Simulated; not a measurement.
**Charge state −1 of V_Si (Si site 2) in SiC (P6_3mc)**

Wanted: the geometry of V_Si (Si site 2) at charge −1 in SiC (P6_3mc), and the states that it brings. We take a cell of 256 host atoms with 1 Si taken out.

Main program and level: unnamed code; plane-wave PAW DFT, PBE; relaxation and single points of a defect supercell at fixed charge in a uniform background.

## Step 1: The starting structure

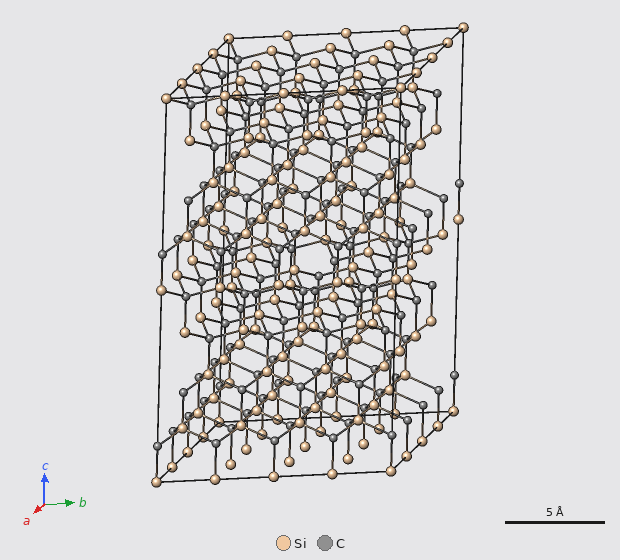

The cell as given, slightly off an axis (silicon light orange, carbon grey). Bonds to atoms that aren't drawn are left out. Some periodic images of atoms are drawn too.

The cell holds 255 atoms: 127 Si and 128 C. Cell: a = 12.377 Å, b = 12.377 Å, c = 20.258 Å, α = 90.0°, β = 90.0°, γ = 120.0°. It derives from SiC (space group P6_3mc). Nearest the centre at fractional (0.333, 0.417, 0.625): C108 at 1.90 Å, C92 at 1.90 Å, C172 at 1.90 Å, C94 at 1.90 Å, Si105 at 3.09 Å, Si26 at 3.09 Å, Si169 at 3.09 Å, Si10 at 3.09 Å. The cell carries charge −1.

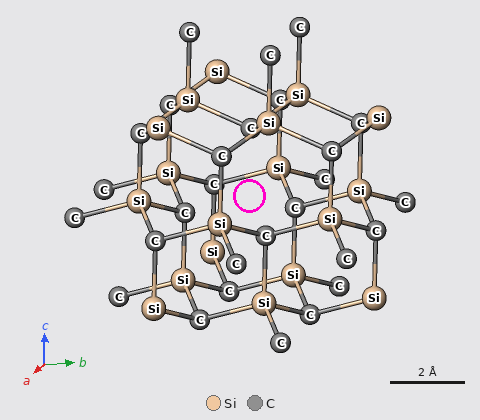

The atoms within 5 Å of the centre. A ring marks the centre wherever it is empty.

The host's dielectric constants go in as inputs: (7.02, 7.02, 7.32) for the electrons alone, (10.34, 10.34, 11.03) with the ions, computed on the host (DFPT, PBE).

The cell's shortest repeat is 12.4 Å.

The total moment is held at 3 μB.

## Step 2: Relaxing the atoms, PBE

Each atom starts 0.05 Å or so off its site in a random direction: a symmetric start keeps its symmetry, and would miss off-centre moves and Jahn–Teller distortions. Forces are taken at the zone centre alone. The cell holds 1 electron more than the neutral one, with a uniform background that keeps it neutral on the whole. The moment is locked at 3 μB to get this spin state; other moments, where tried, are runs of their own.

File qm1_M3.relax_smeared/input.yaml:

```yaml
crystal:
  lattice:
    - [3.09413765, 3.0e-08, 0.0]
    - [-1.54706885, 2.67960179, 0.0]
    - [0.0, 0.0, 10.12919871]
  atoms:
    - { symbol: Si, position: [0.0, 0.0, 0.49984858] }
    - { symbol: Si, position: [0.33333333, 0.66666667, 0.24990381] }
    - { symbol: Si, position: [0.66666667, 0.33333333, 0.74990381] }
    - { symbol: Si, position: [0.0, 0.0, 0.99984858] }
    - { symbol: C, position: [0.0, 0.0, 0.18730338] }
    - { symbol: C, position: [0.0, 0.0, 0.68730338] }
    - { symbol: C, position: [0.33333333, 0.66666667, 0.43794423] }
    - { symbol: C, position: [0.66666667, 0.33333333, 0.93794423] }
  supercell: [4, 4, 2]
  defects: [{ vacancy: 89 }]
total_charge: -1
basis:
  ecutwfc: 420
  xc_grid: 2
hamiltonian:
  xc: pbe
kpoints:
  mp_grid: { grid: [1, 1, 1] }
magnetization:
  spin_polarized: true
  initial_magnetization: 3
  spin_locking: { lock_magnetization: hard }
scf:
  occupations: { method: fermi_dirac, width: 0.01 }
  max_iter: 80
output:
  forces: true
  charged_corrections:
    epsilon: [7.02, 7.02, 7.32]
    static_epsilon: [10.34, 10.34, 11.03]
relax:
  f_tol: 0.01
  max_steps: 80
  random_displacement: { amplitude: 0.05, seed: 9946 }
checkpoint:
  write: "../qm1_M3.relax_smeared.run"
  compress: false
  write_wavefunctions: true
  write_every: 100000
```

Run with:

```console
$ dft run input.yaml --threads 12 --pin off --max-ram 56524MiB --backend cuda --events-out ev --progress --plain --runs-dir out
```

Numbers of over 12 decimals in the logs are rounded to 6 here.

Log:

```text
[... repeated set-up lines and file paths are left out, and long positions are rounded to six places ...]
Engine: dft, aarch64-unknown-linux-gnu
Pseudopotentials: kind: paw
Pseudopotential: Si, paw, valence charge 4, recommended cutoff 420 eV (normal), Si.paw
Pseudopotential: C, paw, valence charge 4, recommended cutoff 420 eV (normal), C.paw
Functional definition: PBE
  parameter kappa = 0.804
  parameter beta = 0.066725
  exchange = pbe_x(kappa = kappa, mu = beta*pi^2/3)
  correlation = pbe_c(beta = beta)
[...]
Crystal: 255 atoms, lattice volume = 2687.416 Å³
Basis set: ecut = 420 eV, 52633 PW (Γ), exchange–correlation on 180×180×288 points (8 copies of the dense FFT grid, shifted against one another)
Bands: 767, of which v1, the nominal top of the filled ones, is band 511 counted from 1 (510 counted from 0)
Symmetry: 1 space group operations
k-points: 1
Non-local potential: Si, projectors of the file, l = 0: 2, l = 1: 2, l = 2: 2
Non-local potential: C, projectors of the file, l = 0: 2, l = 1: 2, l = 2: 1
PAW form: soft (Blöchl's): semilocal exchange-correlation on the pseudo side does not see the compensation charge
PAW one-centre angular grid: Si, 110 points (default); XC on 64 Gauss nodes
PAW one-centre angular grid: C, 110 points (default); XC on 64 Gauss nodes
Initial density: superposition of atomic densities (chi_scale 0.1, normalization cell)
Starting moments: Σ|m| = 3 μB on 255 of 255 sites
Initial wavefunctions: pseudopotential atomic-orbital guess
[...]
Functional: x = pbe(κ = 0.804, μ = 0.219515), c = pbe(β = 0.066725)
SCF iter   1: F=—  HF=-113112.032424 eV  |F-HF|=—  |Δ(HF+E_count)|=         —  Δρ=7.54e-2 (↑7.54e-2 ↓7.51e-2)  dr2=7.47e2  dr2_m=8.89e-1  M=3.000 μB ∫|m|=3.071 μB  β_m=0.30  ethr=3.10e-3  ⟨swp⟩=5.0  Hψ=6380  notcnv=0  defer=438
preconditioner: auto → Resta (q_TF=auto, 2.322 Å⁻¹)  ε∞=4.3  [insulator: Δε(μ)=1.289 eV  Ē_g=12.683 eV  σ=0.010 eV  W_gap=1.00  n_scr=572 (ndim 8)  ℏωp=22.9 eV  f_vac=0.000  D(μ)=0.00/eV (n_scr^D=0)  ε∞_Penn≈4.3]
spin=Collinear: Resta preconditioning applied to the charge; magnetization (m = ρ↑ − ρ↓) channel mixes plain (no charge-response kernel on spin).
SCF iter   2: F=—  HF=-112951.834799 eV  |F-HF|=—  |Δ(HF+E_count)|=    1.60e2  Δρ=4.18e-2 (↑4.18e-2 ↓4.17e-2)  dr2=2.25e2  dr2_m=4.12e-1  M=3.000 μB ∫|m|=3.057 μB  β_m=0.48  ethr=3.10e-3  ⟨swp⟩=2.5  Hψ=2799  notcnv=0  defer=498
[...]
SCF iter   9: F=-112887.628219 eV  HF=-112887.628218 eV  |F-HF|=3.49e-7  |Δ(HF+E_count)|=   1.06e-5  Δρ=4.01e-6 (↑3.95e-6 ↓4.01e-6)  dr2=1.88e-6  dr2_m=3.06e-8  M=3.000 μB ∫|m|=3.236 μB  ethr=2.45e-10  ⟨swp⟩=4.0  Hψ=3973  notcnv=0
SCF 1 converged in 9 iterations: F = -112887.628219 eV  dr2 = 1.88e-6
  greatest PAW one-centre occupation: 0.677 electrons in one spin orbital (limit 2), on the C atom at site 107 (counted from 0), in its partial waves of l = 0
relax step   1: F+E_penalty+E_count = -112887.62821880 eV  Δ(F+E_penalty+E_count) = +0.000e0 eV  max|allowed force component| = 1.974e0 eV/Å  Δτ_max = 0.0000 Å  (9 SCF iters, dr2 threshold 2.50e-6 eV, accepted)
[... the SCF cycles and remarks between the steps are left out from here to the last step ...]
relax step   2: F+E_penalty+E_count = -112893.60859804 eV  Δ(F+E_penalty+E_count) = -5.980e0 eV  max|allowed force component| = 1.240e0 eV/Å  Δτ_max = 0.1370 Å  (6 SCF iters, dr2 threshold 1.00e-4 eV, accepted)
relax step   3: F+E_penalty+E_count = -112895.61537977 eV  Δ(F+E_penalty+E_count) = -2.007e0 eV  max|allowed force component| = 8.425e-2 eV/Å  Δτ_max = 0.0521 Å  (6 SCF iters, dr2 threshold 9.61e-5 eV, accepted)
relax step   4: F+E_penalty+E_count = -112895.61813953 eV  Δ(F+E_penalty+E_count) = -2.760e-3 eV  max|allowed force component| = 9.473e-3 eV/Å  Δτ_max = 0.0067 Å  (5 SCF iters, dr2 threshold 4.44e-7 eV, accepted)
[...]
SCF 5 converged in 3 iterations: F = -112895.618140 eV  dr2 = 1.19e-8
relax step   5: F+E_penalty+E_count = -112895.61813963 eV  Δ(F+E_penalty+E_count) = -9.661e-8 eV  max|allowed force component| = 9.476e-3 eV/Å  Δτ_max = 0.0000 Å  (3 SCF iters, accepted)
[...]
SCF converged after 3 iterations
[...]
- { symbol: C, position: [0.833520, 0.167011, 0.219023] }
    - { symbol: C, position: [0.916940, 0.083758, 0.469091] }
    - { symbol: Si, position: [0.750193, 0.000361, 0.749827] }
    - { symbol: Si, position: [0.833708, 0.167104, 0.624930] }
    - { symbol: Si, position: [0.916980, 0.083729, 0.874810] }
    - { symbol: Si, position: [0.750208, 0.000337, 0.999815] }
    - { symbol: C, position: [0.750095, 0.000474, 0.593809] }
    - { symbol: C, position: [0.750199, 0.000354, 0.843787] }
    - { symbol: C, position: [0.833502, 0.166996, 0.719151] }
    - { symbol: C, position: [0.916873, 0.083669, 0.969066] }
    - { symbol: Si, position: [0.750197, 0.250341, 0.249995] }
    - { symbol: Si, position: [0.833494, 0.416960, 0.124911] }
    - { symbol: Si, position: [0.916958, 0.333726, 0.375087] }
    - { symbol: Si, position: [0.750280, 0.250476, 0.500064] }
    - { symbol: C, position: [0.750171, 0.250318, 0.093672] }
    - { symbol: C, position: [0.750195, 0.250334, 0.343717] }
    - { symbol: C, position: [0.833486, 0.416934, 0.218936] }
    - { symbol: C, position: [0.916941, 0.333673, 0.469088] }
    - { symbol: Si, position: [0.750198, 0.250330, 0.749828] }
    - { symbol: Si, position: [0.833439, 0.416823, 0.624940] }
    - { symbol: Si, position: [0.916984, 0.333752, 0.874811] }
    - { symbol: Si, position: [0.750215, 0.250389, 0.999815] }
    - { symbol: C, position: [0.750078, 0.250100, 0.593807] }
    - { symbol: C, position: [0.750204, 0.250349, 0.843789] }
    - { symbol: C, position: [0.833473, 0.416896, 0.719171] }
    - { symbol: C, position: [0.916881, 0.333720, 0.969069] }
    - { symbol: Si, position: [0.750196, 0.500278, 0.249891] }
    - { symbol: Si, position: [0.833518, 0.667013, 0.124926] }
    - { symbol: Si, position: [0.916865, 0.583666, 0.375013] }
    - { symbol: Si, position: [0.750038, 0.500518, 0.500068] }
    - { symbol: C, position: [0.750196, 0.500322, 0.093717] }
    - { symbol: C, position: [0.750280, 0.500245, 0.343475] }
    - { symbol: C, position: [0.833526, 0.667024, 0.218983] }
    - { symbol: C, position: [0.916856, 0.583639, 0.468974] }
    - { symbol: Si, position: [0.750034, 0.500212, 0.749722] }
    - { symbol: Si, position: [0.833189, 0.666838, 0.624771] }
    - { symbol: Si, position: [0.916859, 0.583660, 0.874817] }
    - { symbol: Si, position: [0.750251, 0.500387, 0.999876] }
    - { symbol: C, position: [0.750848, 0.500080, 0.593803] }
    - { symbol: C, position: [0.750369, 0.500433, 0.843772] }
    - { symbol: C, position: [0.833521, 0.667004, 0.719065] }
    - { symbol: C, position: [0.916869, 0.583700, 0.969081] }
    - { symbol: Si, position: [0.750197, 0.750435, 0.249892] }
    - { symbol: Si, position: [0.833494, 0.917049, 0.124913] }
    - { symbol: Si, position: [0.916864, 0.833711, 0.375017] }
    - { symbol: Si, position: [0.750040, 0.750007, 0.500073] }
    - { symbol: C, position: [0.750199, 0.750388, 0.093714] }
    - { symbol: C, position: [0.750279, 0.750537, 0.343476] }
    - { symbol: C, position: [0.833485, 0.917068, 0.218935] }
    - { symbol: C, position: [0.916865, 0.833713, 0.468977] }
    - { symbol: Si, position: [0.750039, 0.750322, 0.749724] }
    - { symbol: Si, position: [0.833452, 0.917107, 0.624941] }
    - { symbol: Si, position: [0.916859, 0.833684, 0.874821] }
    - { symbol: Si, position: [0.750245, 0.750369, 0.999874] }
    - { symbol: C, position: [0.750864, 0.751265, 0.593808] }
    - { symbol: C, position: [0.750365, 0.750426, 0.843774] }
    - { symbol: C, position: [0.833479, 0.917078, 0.719171] }
    - { symbol: C, position: [0.916869, 0.833661, 0.969079] }
```

Elapsed: 12 s, on 1 × NVIDIA GB200 with 12 threads of Arm Neoverse V2, shared host; peak memory 3.6 GiB; 33 s of CPU time.

Step by step:

| step | energy less that of the first step (eV) | largest force component (eV/Å) |
| --- | --- | --- |
| 1 | 0.0000 | 1.9744 |
| 2 | -5.9804 | 1.2401 |
| 3 | -7.9872 | 0.0842 |
| 4 | -7.9899 | 0.0095 |
| 5 | -7.9899 | 0.0095 |

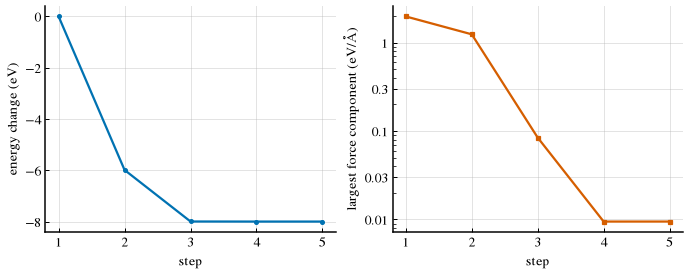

Energy and largest force along the relaxation.

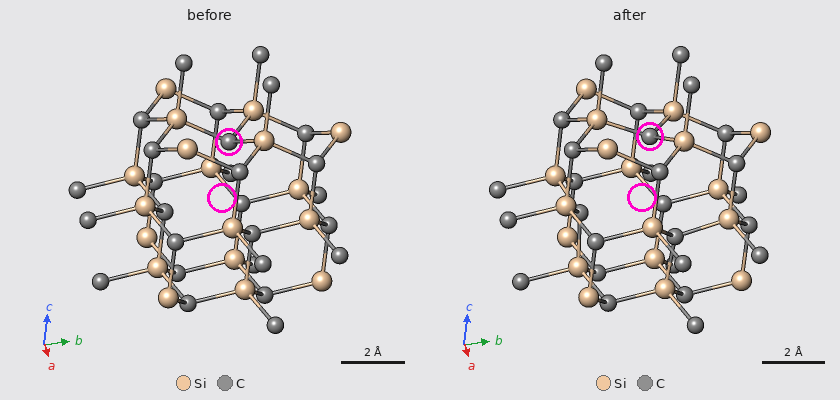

Before and after: the atoms that start within 5 Å of the centre. C94, which moves most, is ringed if it is among them. A ring with no atom in it marks the empty centre.

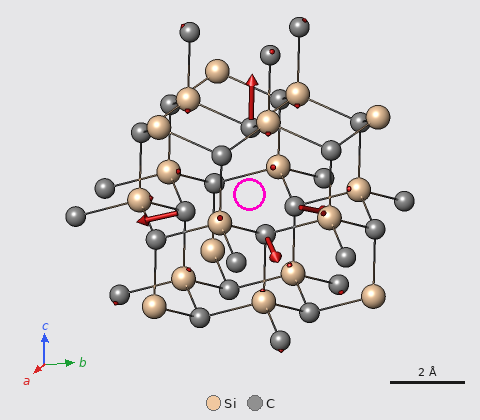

Displacements in the relaxation from the typed sites near the centre, exaggerated, the mean shift taken out; the longest in the cell stands for 0.18 Å. A ring marks the centre wherever it is empty.

The atoms that moved most (Å, from the sites as typed, ahead of the random displacement, the mean shift of all atoms taken out):

```csv
atom,dx,dy,dz,length
C94,0.000,0.000,0.184,0.184
C172,0.141,0.081,-0.052,0.171
C92,0.000,-0.163,-0.052,0.171
C108,-0.141,0.081,-0.052,0.170
Si104,0.000,0.000,-0.019,0.019
Si89,0.000,0.000,-0.019,0.019
Si168,0.000,0.000,-0.019,0.019
Si26,0.016,-0.004,0.003,0.016
```

The largest force component ends at 0.0095 eV/Å, within the tolerance of 0.01 eV/Å. The energy fell by 7.99 eV, counted from the randomly displaced start.

Neighbours of the ideal centre at the end:

```csv
atom,distance (Å)
C92,2.062
C108,2.067
C172,2.068
C94,2.089
Si10,3.076
Si74,3.076
Si26,3.078
Si153,3.079
Si89,3.081
Si105,3.082
Si169,3.082
Si84,3.083
Si104,3.084
Si168,3.085
Si99,3.086
Si163,3.087
```

## Step 3: Single point on the relaxed structure

Defect states can disperse in a cell of this size, so the energy is taken again at a 2×2×2 shifted mesh, on the relaxed structure. This run also reports how far each state near the gap is spread, and the spin density at the nuclei.

The sampling is now a 2×2×2 shifted mesh.

File qm1_M3.point/input.yaml:

```yaml
crystal:
  checkpoint: "../qm1_M3.relax_smeared.run"
  host: checkpoint
total_charge: -1
basis:
  ecutwfc: 420
  xc_grid: 2
hamiltonian:
  xc: pbe
kpoints:
  mp_grid: { grid: [2, 2, 2], shift: [0.5, 0.5, 0.5] }
magnetization:
  spin_polarized: true
  initial_magnetization: 3
  spin_locking: { lock_magnetization: hard }
scf:
  occupations: { method: fermi_dirac, width: 0.01 }
  max_iter: 80
output:
  forces: true
  eigenvalues: true
  charged_corrections:
    epsilon: [7.02, 7.02, 7.32]
    static_epsilon: [10.34, 10.34, 11.03]
    defect_position: [0.333333, 0.416667, 0.624952]
  eigenstates: { localisation: true }
  populations: true
  efg: {}
  band_densities: [{ bands: [v1, v1] }, { bands: [c1, c1] }]
  write_density: true
  write_potential: true
  volumetric_format: npy
  elf: true
checkpoint:
  read: "../qm1_M3.relax_smeared.run"
  write: "../qm1_M3.point.run"
  compress: false
  write_wavefunctions: false
  write_every: 100000
```

Log:

```text
crystal.checkpoint: the structure is that of <dir>, a `relax` run, at its step 5: its result, under pbe at a charge of -1 e; 255 atoms read, 0 with a starting moment; crystal.structure_sha256 for this [...]
[...]
Crystal: 255 atoms, lattice volume = 2687.416 Å³
Basis set: ecut = 420 eV, 52633 PW (Γ), exchange–correlation on 180×180×288 points (8 copies of the dense FFT grid, shifted against one another)
Bands: 767, of which v1, the nominal top of the filled ones, is band 511 counted from 1 (510 counted from 0)
[...]
SCF iter   2: F=—  HF=-112903.441936 eV  |F-HF|=—  |Δ(HF+E_count)|=   3.27e-2  Δρ=7.85e-4 (↑7.57e-4 ↓7.85e-4)  dr2=5.81e-2  dr2_m=5.06e-4  M=3.000 μB ∫|m|=3.217 μB  β_m=0.52  ethr=1.49e-5  ⟨swp⟩=1.5   [...]
[...]
SCF iter   6: F=—  HF=-112903.436239 eV  |F-HF|=—  |Δ(HF+E_count)|=   5.15e-4  Δρ=4.91e-6 (↑4.91e-6 ↓4.63e-6)  dr2=1.94e-6  dr2_m=2.18e-8  M=3.000 μB ∫|m|=3.210 μB  β_m=0.91  ethr=1.91e-9  ⟨swp⟩=2.5   [...]
SCF iter   7: F=—  HF=-112903.436241 eV  |F-HF|=—  |Δ(HF+E_count)|=   1.54e-6  Δρ=1.33e-6 (↑1.33e-6 ↓1.33e-6)  dr2=2.56e-7  dr2_m=1.10e-9  M=3.000 μB ∫|m|=3.210 μB  β_m=0.81  ethr=1.90e-10  ⟨swp⟩=2.5  [...]
[...]
SCF 1 converged in 8 iterations: F = -112903.436241 eV  dr2 = 9.16e-9
[...]
SCF converged after 8 iterations
[...]
spilling = 0.009788 (of n_electrons = 1021.000000)
--- Band densities, each state counted as filled ---
[...]
```

It took 49 s on 1 × NVIDIA GB200 with 12 threads; peak memory 9.9 GiB.

Under PBE at a 2×2×2 shifted mesh the largest force component on this structure is 0.17 eV/Å, so it isn't at rest in these settings.

States next to the filling edge at the first k-point, on the run's own zero (eigenstates.tsv). The participation number counts the atoms that a state is spread over, of 255; bands count from 0.

```csv
spin,band,energy (eV),occupation,participation,largest share on,share
down,503,8.904,1.00,157.2,C88,0.02
down,504,8.913,1.00,168.1,C47,0.01
down,505,8.939,1.00,177.0,C88,0.01
down,506,9.037,1.00,184.4,C15,0.01
down,507,9.071,1.00,151.4,C88,0.01
down,508,9.422,1.00,14.4,C94,0.14
down,509,10.531,0.00,7.9,C92,0.24
down,510,10.719,0.00,5.7,C94,0.39
down,511,10.805,0.00,7.0,C108,0.32
down,512,12.031,0.00,201.4,Si50,0.01
down,513,12.045,0.00,187.0,Si34,0.01
up,506,8.935,1.00,181.5,C88,0.01
up,507,9.011,1.00,172.4,C204,0.01
up,508,9.051,1.00,154.6,C88,0.02
up,509,9.491,1.00,9.1,C92,0.22
up,510,9.697,1.00,6.7,C94,0.35
up,511,9.801,1.00,8.1,C108,0.29
up,512,12.027,0.00,206.1,Si50,0.01
up,513,12.038,0.00,186.3,Si34,0.01
up,514,12.170,0.00,135.6,Si50,0.01
up,515,12.182,0.00,222.9,Si241,0.01
up,516,12.190,0.00,147.3,Si240,0.01
```

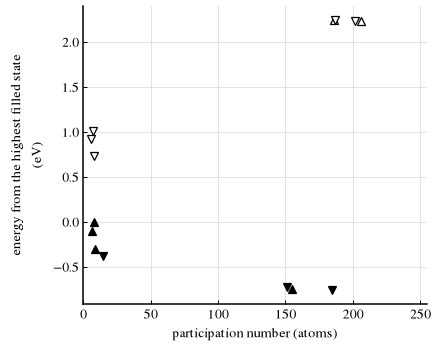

States next to the filling edge at the first k-point: energy against spread. Filled marks are occupied, open marks empty; triangles up and down are the spins.

Under PBE at the first k-point of a 2×2×2 shifted mesh, the highest filled state is spin up, spread over 8 of 255 atoms, and the lowest empty one, 0.73 eV above it, is spin down, spread over 8 of 255 atoms.

The largest moments in the atoms' spheres: C94 0.32, C92 0.32, C172 0.32, C108 0.32, C236 0.03, C77 0.03 μB.

Contact couplings A = (2/3) μ0 ge μB gN μN ρs / (2S h), for each element's most abundant magnetic isotope:

| atom | isotope | distance from the centre (Å) | contact spin density (e/Å³) | A (MHz) |
| --- | --- | --- | --- | --- |
| C92 | 13C | 2.06 | 0.644 | 35.7 |
| C172 | 13C | 2.07 | 0.643 | 35.7 |
| C108 | 13C | 2.07 | 0.640 | 35.6 |
| C94 | 13C | 2.09 | 0.631 | 35.0 |
| Si104 | 29Si | 3.08 | -0.161 | 7.1 |
| Si89 | 29Si | 3.08 | -0.161 | 7.1 |
| Si168 | 29Si | 3.08 | -0.161 | 7.1 |
| Si84 | 29Si | 3.08 | -0.149 | 6.6 |
| Si163 | 29Si | 3.09 | -0.149 | 6.6 |
| Si99 | 29Si | 3.09 | -0.148 | 6.5 |

From the caveats of place-levels on the PBE run of this state at a 2×2×2 shifted mesh, each cut to its opening words:

- charge −1 (3 μB): it parts from the run at its places by a charge that spreads by about 2.1 Å along one vector (1.9 Å or more is wide), by its potential at epsilon [7.02, 7.02, [...]

## Step 4: Summary of results

* charge: −1
* total moment: 3.00 μB, locked in the input
* energy gained in the first finished relaxation of this state as set up: 7.99 eV, from the randomly displaced start
* largest displacement from the ideal sites: 0.18 Å
* atoms nearest to the centre: C 2.06, C 2.07, C 2.07, C 2.09, Si 3.08, Si 3.08, Si 3.08, Si 3.08, Si 3.08, Si 3.08, Si 3.08, Si 3.08, Si 3.08, Si 3.08 Å
* highest filled state at the first k-point: spin up, spread over 8 of 255 atoms
* lowest empty state at the first k-point: 0.73 eV above it, spin down, spread over 8 of 255 atoms

In words: At charge −1 the cell relaxes by 7.99 eV from its start (a figure that depends in part on that start) in its first finished relaxation; after the last one (PBE) atoms stand up to 0.18 Å from the ideal sites; at the first k-point the highest filled state is spread over 8 of 255 atoms and the lowest empty one lies 0.73 eV above it. place-levels (PBE) holds charge −1 at 3 μB. The energy fell by 7.990 eV from the randomly displaced start; against the sites as typed, C94 ends farthest off, by 0.18 Å, once the mean shift is taken out. Against a neutral run at the same places, place-levels reads the difference in charge as wide (2.14 Å where it is widest against the cell, wide from 1.86 Å); the carrier so read can be that of either run. What this leaves open: PBE makes the gap too small and tends to spread out bound carriers; force components of up to 0.17 eV/Å remain in a run at the final settings.

[Logs are printed without paths, hosts, clocks, repeated set-up lines and the standing remarks that a program may print on its own settings, such as how far it seeks lower states.]

[Hosts, paths, dates, database ids (printed as entryN), source tags and the programs' standing remarks are cut or masked in the printed files.]

[A defect's name tells the site on which it was built; relaxed atoms can leave that site.]

[For some hosts the program warned that the k-mesh of the response run may be too coarse for force constants and the static dielectric constant; such warnings are not shown here.]
